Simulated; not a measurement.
# Run report: W$_{3}$O$_{4}$, geometry relaxation

System: W$_{3}$O$_{4}$ (7 atoms in the cell).
Method: DFT PBE, scalar-relativistic, plane waves, PAW, no spin polarisation.

The structure was made by swapping elements on the sites of another compound; it need not be a known phase. It belongs to a series of runs on one base structure; here: N -> O on all its sites, cell and atoms relaxed. Figures and captions count atoms from 1; the log counts them from 0 in places.

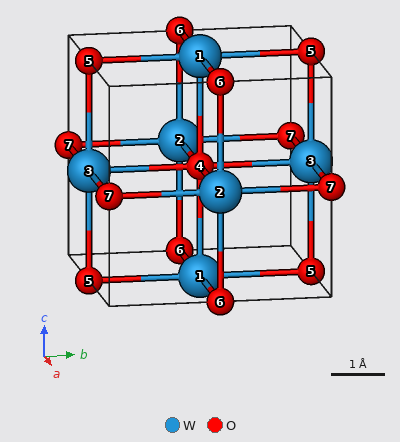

Figure 1. The structure as given in the input (ball-and-stick view of the cell of the calculation, seen slightly off an axis; atoms are numbered from 1 in the order of the input).

## Results in brief

```json
{"quantity": "outcome", "value": "converged"}
{"quantity": "space group (tolerance 0.01 Å)", "value": "Pm-3m (221)"}
{"quantity": "electrons treated", "value": "66"}
{"quantity": "free energy", "value": "−33417.3808 eV"}
{"quantity": "Fermi energy", "value": "18.180 eV"}
{"quantity": "gap on the k-point mesh", "value": "none (metallic)"}
{"quantity": "pressure", "value": "−0.01 GPa"}
{"quantity": "final volume", "value": "78.66 Å³"}
{"quantity": "largest force (length of the vector) at the end", "value": "under 0.001 eV/Å"}
{"quantity": "final cell", "value": "a = 4.285 Å, b = 4.285 Å, c = 4.285 Å, α = 90.00°, β = 90.00°, γ = 90.00°"}
{"quantity": "hardware", "value": "2 threads of Intel Xeon @ 2.50GHz (Skylake/Cascade Lake), 189 GiB of memory available, shared host"}
{"quantity": "wall time", "value": "22 s (CPU time 42 s)"}
{"quantity": "peak memory", "value": "0.43 GiB"}
```

## Remarks

Spin–orbit coupling is left out, which matters for W.

## Input
```yaml
crystal:
  lattice:
    - [4.2836256039, 0.0, 0.0]
    - [0.0, 4.2836256039, 0.0]
    - [0.0, 0.0, 4.2836256039]
  atoms:
    - { symbol: W, position: [0.5, 0.5, 0.0] }
    - { symbol: W, position: [0.0, 0.5, 0.5] }
    - { symbol: W, position: [0.5, 0.0, 0.5] }
    - { symbol: O, position: [0.5, 0.5, 0.5] }
    - { symbol: O, position: [0.5, 0.0, 0.0] }
    - { symbol: O, position: [0.0, 0.5, 0.0] }
    - { symbol: O, position: [0.0, 0.0, 0.5] }
basis:
  ecutwfc: 420
kpoints:
  mp_grid: { grid: [8, 8, 8] }
hamiltonian:
  xc: pbe
scf:
  occupations: { method: gaussian, width: 0.1 }
output:
  forces: true
  stress: true
  eigenvalues: true
relax:
  adjacent_minimum: "off"
  f_tol: 0.01
  max_steps: 60
  cell: { stress_tol: 0.1 }
```

Command:
```bash
dft run input.yaml --threads 2 --pin off --max-ram 5120MiB --backend cpu --events-out ev --progress --plain --runs-dir out
```

## Log
```
Engine: dft, x86_64-unknown-linux-gnu
Pseudopotentials: kind: paw
Pseudopotential: W, paw, valence charge 14, recommended cutoff 420 eV (normal), W.paw
Pseudopotential: O, paw, valence charge 6, recommended cutoff 420 eV (normal), O.paw
Functional definition: PBE
  parameter kappa = 0.804
  parameter beta = 0.06672455060314922
  exchange = pbe_x(kappa = kappa, mu = beta*pi^2/3)
  correlation = pbe_c(beta = beta)
Crystal: 7 atoms, lattice volume = 78.602 Å³
Basis set: ecut = 420 eV, 1551 PW (Γ), exchange–correlation on 60×60×60 points (8 copies of the dense FFT grid, shifted against one another)
Bands: 40, of which v1, the nominal top of the filled ones, is band 33 counted from 1 (32 counted from 0)
Symmetry: 48 space group operations
Space group: Pm-3m (ITA 221), of the structure as read, at distance tolerance 4.3e-5 Å
k-points: 35 of 512
Non-local potential: W, projectors of the file, l = 0: 3, l = 1: 2, l = 2: 2, l = 3: 1
Non-local potential: O, projectors of the file, l = 0: 2, l = 1: 2, l = 2: 1
PAW form: soft (Blöchl's): semilocal exchange-correlation on the pseudo side does not see the compensation charge
PAW one-centre angular grid: W, 590 points (default); XC on 64 Gauss nodes
PAW one-centre angular grid: O, 110 points (default); XC on 64 Gauss nodes
Initial density: superposition of atomic densities (neutral atoms: chi_scale 0, normalization atom), corrected by the library's trained network
Initial wavefunctions: pseudopotential atomic-orbital guess
Functional: x = pbe(κ = 0.804, μ = 0.2195149727645171), c = pbe(β = 0.06672455060314922)
SCF iter   1: F=—  HF=-33417.425004 eV  |F-HF|=—  |Δ(HF+E_count)|=         —  Δρ=1.57e-2  dr2=2.09e-1  ethr=1.77e-3  ⟨swp⟩=5.9  Hψ=5595  notcnv=0
preconditioner: auto → LDOS  [metal: Δε(μ)=0.010 eV  Ē_g=10.101 eV  σ=0.100 eV  W_gap=0.06  n_scr=26 (ndim 8)  ℏωp=27.1 eV  f_vac=0.038  D(μ)=8.84/eV (n_scr^D=122)  β→1.0]
SCF iter   2: F=—  HF=-33417.390867 eV  |F-HF|=—  |Δ(HF+E_count)|=   3.41e-2  Δρ=8.76e-3  dr2=4.49e-2  ethr=3.16e-4  ⟨swp⟩=2.1  Hψ=1917  notcnv=0  defer=28
SCF iter   3: F=—  HF=-33417.383978 eV  |F-HF|=—  |Δ(HF+E_count)|=   6.89e-3  Δρ=3.68e-3  dr2=1.46e-2  ethr=6.80e-5  ⟨swp⟩=2.1  Hψ=2084  notcnv=0  defer=28
SCF iter   4: F=—  HF=-33417.380483 eV  |F-HF|=—  |Δ(HF+E_count)|=   3.49e-3  Δρ=6.33e-4  dr2=1.97e-4  ethr=2.21e-5  ⟨swp⟩=2.0  Hψ=1951  notcnv=0  defer=28
SCF iter   5: F=—  HF=-33417.380484 eV  |F-HF|=—  |Δ(HF+E_count)|=   1.36e-6  Δρ=1.07e-4  dr2=7.40e-6  ethr=2.99e-7  ⟨swp⟩=2.1  Hψ=2158  notcnv=0  defer=28
SCF iter   6: F=—  HF=-33417.380954 eV  |F-HF|=—  |Δ(HF+E_count)|=   4.70e-4  Δρ=4.93e-5  dr2=6.85e-7  ethr=1.12e-8  ⟨swp⟩=2.2  Hψ=2564  notcnv=0  defer=29
SCF iter   7: F=-33417.380954 eV  HF=-33417.380954 eV  |F-HF|=2.92e-8  |Δ(HF+E_count)|=   3.53e-7  Δρ=8.99e-6  dr2=5.08e-8  ethr=1.52e-10  ⟨swp⟩=9.8  Hψ=6545  notcnv=0
SCF 1 converged in 7 iterations: F = -33417.380954 eV  dr2 = 5.08e-8
  greatest PAW one-centre occupation: 0.999 electrons in one spin orbital (limit 2), on the W atom at site 1 (counted from 0), in its partial waves of l = 0
relax step   1: F+E_penalty+E_count = -33417.38095430 eV  Δ(F+E_penalty+E_count) = +0.000e0 eV  max|allowed force component| = 2.539e-29 eV/Å  Δτ_max = 0.0000 Å  P = +0.162 GPa  Ω = 78.602 Å³  (7 SCF iters, dr2 threshold 1.00e-7 eV, accepted)
Crystal: 7 atoms, lattice volume = 78.657 Å³
Initial density: handed on by an earlier stage of this run
Initial wavefunctions: those handed on with the density
iter 1 solved again at ethr=1.12e-8 eV; its pass at ethr=3.10e-3 eV (dr2=7.42e-6 eV) is discarded
SCF iter   1: F=—  HF=-33417.380278 eV  |F-HF|=—  |Δ(HF+E_count)|=         —  Δρ=1.02e-4  dr2=5.62e-6  ethr=1.12e-8  ⟨swp⟩=2.1  Hψ=6657  notcnv=0
preconditioner: auto → LDOS  [metal: Δε(μ)=0.010 eV  Ē_g=10.149 eV  σ=0.100 eV  W_gap=0.06  n_scr=26 (ndim 8)  ℏωp=27.1 eV  f_vac=0.032  D(μ)=9.60/eV (n_scr^D=146)  β→1.0]
SCF iter   2: F=—  HF=-33417.380752 eV  |F-HF|=—  |Δ(HF+E_count)|=   4.74e-4  Δρ=5.11e-5  dr2=9.40e-7  ethr=8.52e-9  ⟨swp⟩=2.1  Hψ=2595  notcnv=0
SCF iter   3: F=—  HF=-33417.380752 eV  |F-HF|=—  |Δ(HF+E_count)|=   4.04e-8  Δρ=1.29e-5  dr2=9.86e-8  ethr=1.42e-9  ⟨swp⟩=2.7  Hψ=2523  notcnv=0
SCF iter   4: F=-33417.380752 eV  HF=-33417.380752 eV  |F-HF|=1.16e-8  |Δ(HF+E_count)|=   6.87e-9  Δρ=5.11e-6  dr2=1.87e-8  ethr=9.99e-11  ⟨swp⟩=5.0  Hψ=4873  notcnv=0
SCF 2 converged in 4 iterations: F = -33417.380752 eV  dr2 = 1.87e-8
  greatest PAW one-centre occupation: 0.999 electrons in one spin orbital (limit 2), on the W atom at site 2 (counted from 0), in its partial waves of l = 0
relax step   2: F+E_penalty+E_count = -33417.38075208 eV  Δ(F+E_penalty+E_count) = +2.022e-4 eV  max|allowed force component| = 1.267e-29 eV/Å  Δτ_max = 0.0000 Å  P = -0.018 GPa  Ω = 78.657 Å³  energy of the carried Pulay correction = -2.268e-4 eV  (4 SCF iters, dr2 threshold 6.59e-8 eV, accepted)
Initial wavefunctions: pseudopotential atomic-orbital guess (no wavefunctions were taken with the density)
iter 1 solved again at ethr=4.00e-8 eV; its pass at ethr=3.10e-3 eV (dr2=2.64e-5 eV) is discarded
SCF iter   1: F=—  HF=-33417.380309 eV  |F-HF|=—  |Δ(HF+E_count)|=         —  Δρ=5.14e-5  dr2=4.29e-7  ethr=4.00e-8  ⟨swp⟩=4.3  Hψ=10244  notcnv=0
preconditioner: auto → LDOS  [metal: Δε(μ)=0.010 eV  Ē_g=10.149 eV  σ=0.100 eV  W_gap=0.06  n_scr=26 (ndim 8)  ℏωp=27.1 eV  f_vac=0.030  D(μ)=9.60/eV (n_scr^D=146)  β→1.0]
SCF iter   2: F=—  HF=-33417.380793 eV  |F-HF|=—  |Δ(HF+E_count)|=   4.84e-4  Δρ=3.50e-5  dr2=3.88e-7  ethr=6.50e-10  ⟨swp⟩=3.1  Hψ=3159  notcnv=0
SCF iter   3: F=—  HF=-33417.380793 eV  |F-HF|=—  |Δ(HF+E_count)|=   7.45e-8  Δρ=1.73e-5  dr2=1.01e-7  ethr=5.88e-10  ⟨swp⟩=1.1  Hψ=1404  notcnv=0
SCF iter   4: F=—  HF=-33417.380793 eV  |F-HF|=—  |Δ(HF+E_count)|=   1.47e-7  Δρ=9.24e-6  dr2=3.93e-8  ethr=1.53e-10  ⟨swp⟩=1.1  Hψ=1405  notcnv=0
SCF iter   5: F=—  HF=-33417.380793 eV  |F-HF|=—  |Δ(HF+E_count)|=   2.09e-8  Δρ=5.79e-6  dr2=1.55e-8  ethr=5.96e-11  ⟨swp⟩=1.3  Hψ=1428  notcnv=0
SCF iter   6: F=—  HF=-33417.380793 eV  |F-HF|=—  |Δ(HF+E_count)|=   2.25e-9  Δρ=2.81e-6  dr2=3.17e-9  ethr=2.35e-11  ⟨swp⟩=1.8  Hψ=1631  notcnv=0
SCF iter   7: F=-33417.380793 eV  HF=-33417.380793 eV  |F-HF|=2.91e-11  |Δ(HF+E_count)|=  4.51e-10  Δρ=3.55e-7  dr2=5.90e-11  ethr=1.00e-12  ⟨swp⟩=4.6  Hψ=6208  notcnv=0
SCF 3 converged in 7 iterations: F = -33417.380793 eV  dr2 = 5.90e-11
relax step   3: F+E_penalty+E_count = -33417.38079286 eV  Δ(F+E_penalty+E_count) = -4.077e-5 eV  max|allowed force component| = 2.750e-29 eV/Å  Δτ_max = 0.0000 Å  P = -0.013 GPa  Ω = 78.657 Å³  stress off target by 1.33e-2 GPa  SCF on the basis re-selected at this cell (its energy is not comparable with the rows above)  (7 SCF iters)
```

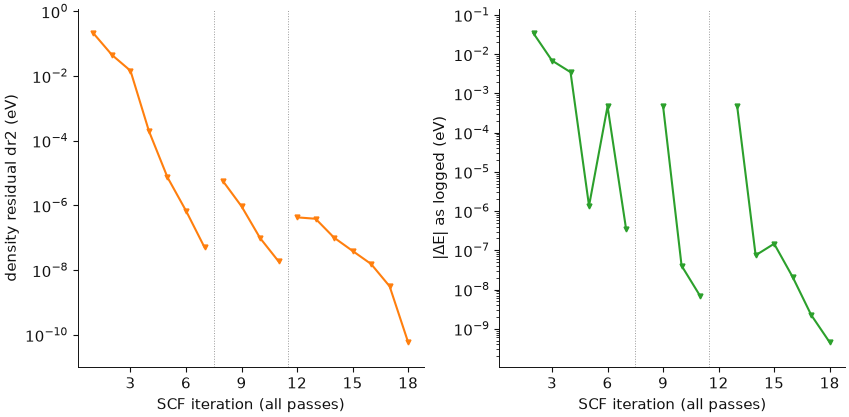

Figure 2. Convergence of the self-consistent field: density residual dr2 and size of the energy change against the SCF iteration. The dotted lines part the SCF passes of the relaxation: geometry steps, rejected trials and re-solves on a re-selected basis. The passes take 7, 4 and 7 iterations.

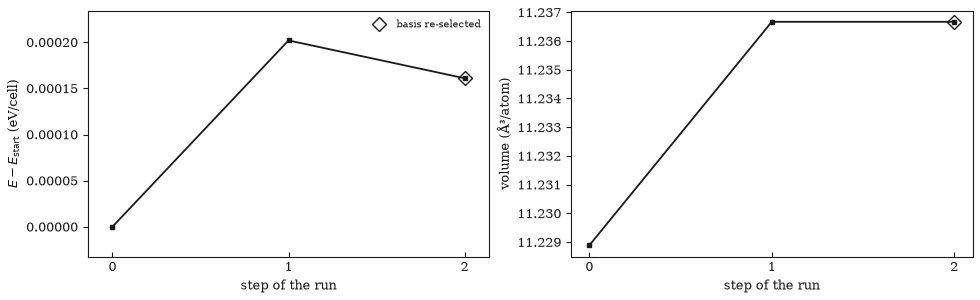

Figure 3. Progress of the relaxation, step by step (the first geometry is step 0 here and step 1 in the log). No atom moves by more than 0.005 Å relative to the cell. Cell: a = b = c 4.284 → 4.285 Å (0.0 %). Volume +0.1 %. The space group stays Pm-3m (No. 221). After 1 geometry step the energy has risen by 0.2 meV per cell of the calculation. All forces vanish by symmetry, so only the cell relaxes. The pressure goes from 0.16 to −0.01 GPa. A last SCF at the same geometry on a re-selected plane-wave basis shifts the energy by next to nothing (0.0 meV per cell of the calculation).

```
basis re-selected at this cell: Δ(F+E_penalty+E_count) = -4.077e-5 eV, ΔP = +0.005 GPa vs the last step (what re-selecting the basis moved, of the pressure what is left beyond the Pulay correction that the steps carried, after the strain that the cell walked since its last selection, with what the two solves' SCF thresholds leave and, on support functions, any second-order correction that the steps lacked; it is no measure of the basis error at this ecutwfc). This SCF's stress stands 1.33e-2 GPa from its target on what of the cell is left free (relax.cell.stress_tol is 1.00e-1 GPa) and its largest allowed force component is 2.75e-29 eV/Å (relax.f_tol is 1.00e-2 eV/Å): within both
SCF converged after 7 iterations
Free energy (F): -33417.380793 eV
Harris-Foulkes:  -33417.380793 eV  (|F-HF|=2.91e-11)
Internal energy: -33417.332783 eV  (E = F + TS)
E sigma→0 (E₀):  -33417.356788 eV
Entropy (-TS):   -0.048010 eV (-6.859 meV/atom)
Fermi energy:    18.180024 eV
--- Per-component energies (eV) ---
  E_band       = -350.929341
  E_kinetic    = 2059.046141
  E_local      = -3549.413036  (includes V_loc(G=0)·N_el)
  E_nonlocal   = 199.519537
  E_hartree    = 1274.569206
  E_xc         = -1092.065565
  E_vxc        = -1088.352250  (∫ρ·V_xc dr)
  E_paw        = -26322.071653  (= ΣΔE_a)
  E_vpaw       = -520.877687  (= ΣTr[D̂ρ^β])
  E_aug_tail   = 0.009500  (compensation charges beyond the density's cutoff)
  E_ewald      = -5986.926912
  E_smearing   = -0.048010  (= −TS)
  E_closure    = 0.000000  (closes the sum)
  Σ components = -33417.380793   (vs F -33417.380793, Δ=0.00e0)
--- Forces (eV/Å), atoms counted from 1 ---
  atom   1  W     -0.00000000     0.00000000    -0.00000000
  atom   2  W     -0.00000000     0.00000000     0.00000000
  atom   3  W     -0.00000000    -0.00000000     0.00000000
  atom   4  O      0.00000000    -0.00000000    -0.00000000
  atom   5  O      0.00000000    -0.00000000    -0.00000000
  atom   6  O      0.00000000     0.00000000    -0.00000000
  atom   7  O     -0.00000000     0.00000000     0.00000000
  max |Σ_I F_I| component: 2.10e-29 eV/Å
--- Stress (GPa, compression-positive) ---
       -0.013332       0.000000       0.000000
        0.000000      -0.013332      -0.000000
        0.000000      -0.000000      -0.013332
  P = ⅓ Tr σ = -0.0133 GPa (-0.133 kbar)
--- Band table (eV; the first three rows and the last of 35) ---
  k-point 0: bands = ["-57.5037", "-57.4517", "-57.4517", "-22.0935", "-22.0935", "-22.0935", "-21.6914", "-21.6914", "-21.6914", "-21.5952", "-21.5952", "-21.5952", "-5.8359", "-3.5455", "-2.9860", "-2.9860", "9.5908", "9.5908", "9.5908", "11.5658", "11.5658", "11.5658", "12.1356", "12.1356", "12.1356", "12.9682", "12.9682", "12.9682", "13.3246", "13.3246", "13.3246", "17.2769", "17.2769", "17.2769", "17.4260", "17.7449", "17.7449", "19.3636", "19.7757", "19.7757"]
  k-point 1: bands = ["-57.5019", "-57.4534", "-57.4517", "-22.0845", "-22.0845", "-22.0818", "-21.6950", "-21.6943", "-21.6943", "-21.6170", "-21.6016", "-21.6016", "-5.7667", "-3.4866", "-2.9801", "-2.9191", "9.2707", "9.5513", "9.5513", "11.1247", "11.3646", "11.3646", "11.6855", "12.0196", "12.0196", "13.0116", "13.1149", "13.1662", "13.1662", "13.5448", "13.5448", "17.1708", "17.4954", "17.4954", "17.5872", "17.7882", "18.4762", "19.4615", "19.8402", "20.1187"]
  k-point 2: bands = ["-57.4970", "-57.4583", "-57.4517", "-22.0613", "-22.0613", "-22.0478", "-21.7040", "-21.7040", "-21.7036", "-21.6752", "-21.6160", "-21.6160", "-5.5944", "-3.3457", "-2.9592", "-2.7517", "8.5486", "9.4549", "9.4549", "10.1882", "10.7601", "11.0214", "11.0214", "11.9763", "11.9763", "12.8518", "12.9054", "12.9054", "13.1239", "14.5737", "14.5737", "16.9129", "17.8019", "17.9014", "17.9788", "17.9788", "19.3914", "19.5363", "19.5363", "19.9008"]
  k-point 34: bands = ["-57.4689", "-57.4689", "-57.4689", "-22.4567", "-21.9823", "-21.9823", "-21.9823", "-21.7020", "-21.7020", "-21.5108", "-21.5108", "-21.5108", "-4.3797", "-2.1845", "-2.1845", "-2.1845", "6.5813", "6.5813", "6.5813", "9.1814", "9.2408", "9.2408", "9.2408", "9.3509", "9.3509", "9.3509", "13.3104", "13.3104", "18.3133", "18.3133", "18.3133", "18.7452", "18.7452", "18.7452", "19.1918", "19.4327", "19.4327", "22.0369", "22.7229", "22.7229"]
--- Relaxed structure (2 steps of the walk, 2 accepted, 1 SCFs on fresh bases) ---
  F+E_penalty+E_count = -33417.38079286 eV   max|allowed force component| = 2.750e-29 eV/Å   (the final SCF, on the basis selected at the relaxed cell)
  cell:  # Å, volume = 78.6567 Å³
    - [4.284616371449021, -3.209883240645393e-35, 3.209883240645393e-35]
    - [-3.209883240645393e-35, 4.284616371449021, 1.6049416203226965e-35]
    - [4.81482486096809e-35, 1.6049416203226965e-35, 4.284616371449021]
  atoms:
    - { symbol: W, position: [0.5, 0.5, -4.573595903399715e-40] }
    - { symbol: W, position: [4.246910481730216e-40, 0.5, 0.5] }
    - { symbol: W, position: [0.5, 2.4828092047035616e-39, 0.5] }
    - { symbol: O, position: [0.5, 0.5, 0.5] }
    - { symbol: O, position: [0.5, 4.246910481730216e-40, 0.0] }
    - { symbol: O, position: [2.4828092047035616e-39, 0.5, 4.573595903403056e-40] }
    - { symbol: O, position: [-2.6134833733693567e-40, 4.246910481730216e-40, 0.5] }
```

## Trajectory as extended XYZ (Å, eV, eV/Å), 3 frames, from step=1 to step=3
```
7
Lattice="4.2836 0.0000 0.0000 0.0000 4.2836 0.0000 0.0000 0.0000 4.2836" Properties=species:S:1:pos:R:3:forces:R:3 step=1 energy=-33417.38095 pressure_GPa=0.16
W     2.1418    2.1418    0.0000    0.0000   0.0000   0.0000
W     0.0000    2.1418    2.1418    0.0000   0.0000   0.0000
W     2.1418    0.0000    2.1418    0.0000   0.0000   0.0000
O     2.1418    2.1418    2.1418    0.0000   0.0000   0.0000
O     2.1418    0.0000    0.0000    0.0000   0.0000   0.0000
O     0.0000    2.1418    0.0000    0.0000   0.0000   0.0000
O     0.0000    0.0000    2.1418    0.0000   0.0000   0.0000
7
Lattice="4.2846 0.0000 0.0000 0.0000 4.2846 0.0000 0.0000 0.0000 4.2846" Properties=species:S:1:pos:R:3:forces:R:3 step=2 energy=-33417.38075 pressure_GPa=-0.02
W     2.1423    2.1423    0.0000    0.0000   0.0000   0.0000
W     0.0000    2.1423    2.1423    0.0000   0.0000   0.0000
W     2.1423    0.0000    2.1423    0.0000   0.0000   0.0000
O     2.1423    2.1423    2.1423    0.0000   0.0000   0.0000
O     2.1423    0.0000    0.0000    0.0000   0.0000   0.0000
O     0.0000    2.1423    0.0000    0.0000   0.0000   0.0000
O     0.0000    0.0000    2.1423    0.0000   0.0000   0.0000
7
Lattice="4.2846 0.0000 0.0000 0.0000 4.2846 0.0000 0.0000 0.0000 4.2846" Properties=species:S:1:pos:R:3:forces:R:3 step=3 energy=-33417.38079 pressure_GPa=-0.01
W     2.1423    2.1423    0.0000    0.0000   0.0000   0.0000
W     0.0000    2.1423    2.1423    0.0000   0.0000   0.0000
W     2.1423    0.0000    2.1423    0.0000   0.0000   0.0000
O     2.1423    2.1423    2.1423    0.0000   0.0000   0.0000
O     2.1423    0.0000    0.0000    0.0000   0.0000   0.0000
O     0.0000    2.1423    0.0000    0.0000   0.0000   0.0000
O     0.0000    0.0000    2.1423    0.0000   0.0000   0.0000
```

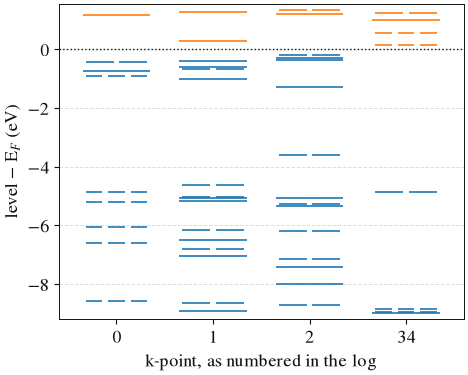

Figure 4. Kohn–Sham levels near the Fermi level (dotted) at the few k-points that the log prints; levels within 0.02 eV of each other stand side by side. The system is metallic on the full mesh.
